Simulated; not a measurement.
# ε₂ of CsPbCl₃: LDA, r²SCAN and PBE compared

CsPbCl₃ (space group Pm3̄m, No. 221); a = 5.605 Å. The same cell was run with LDA, r²SCAN and PBE on 4 × 4 × 4 k-points, for independent particles. The plot shows ε₂.

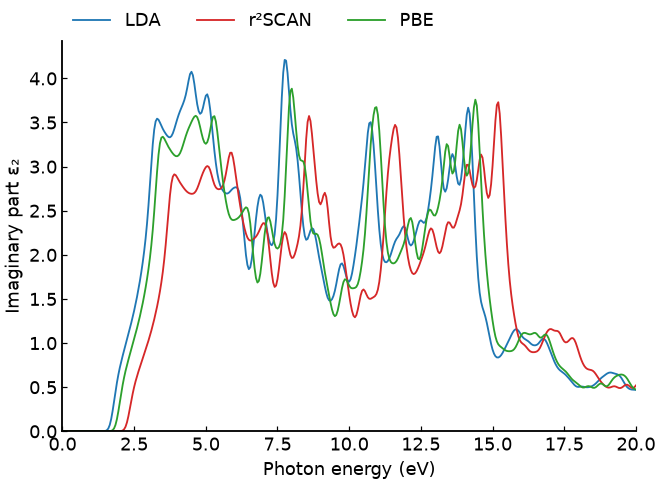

| functional | smallest vertical gap (eV) | ε∞ |
| --- | --- | --- |
| LDA | 1.73 | 4.59 |
| r²SCAN | 2.29 | 3.87 |
| PBE | 1.93 | 4.30 |

r²SCAN opens the widest vertical gap, 2.29 eV, 0.56 eV more than LDA, and has the lowest ε∞. Small bumps can be left over from the k-mesh. The attraction between electron and hole is left out; it would move strength to lower energies. Local fields are left out. These functionals as a rule give too small a gap, while the missing spin–orbit coupling, sizeable for Pb, as a rule widens it.

As a pure bulk crystal this form is stable only at raised temperature.

Values given without a source come from calculations.

What the underlying runs cost (SCF and optical response, CsPbCl3, 5 atoms, k-mesh 4×4×4, dense mesh 4×4×4), all on 4 threads of Arm Neoverse V1, shared host:

| level | cutoff | wall time |
| --- | --- | --- |
| PBE | 420 eV | 18 s |
| LDA | 420 eV | 18 s |
| r2SCAN | 500 eV | 34 s |
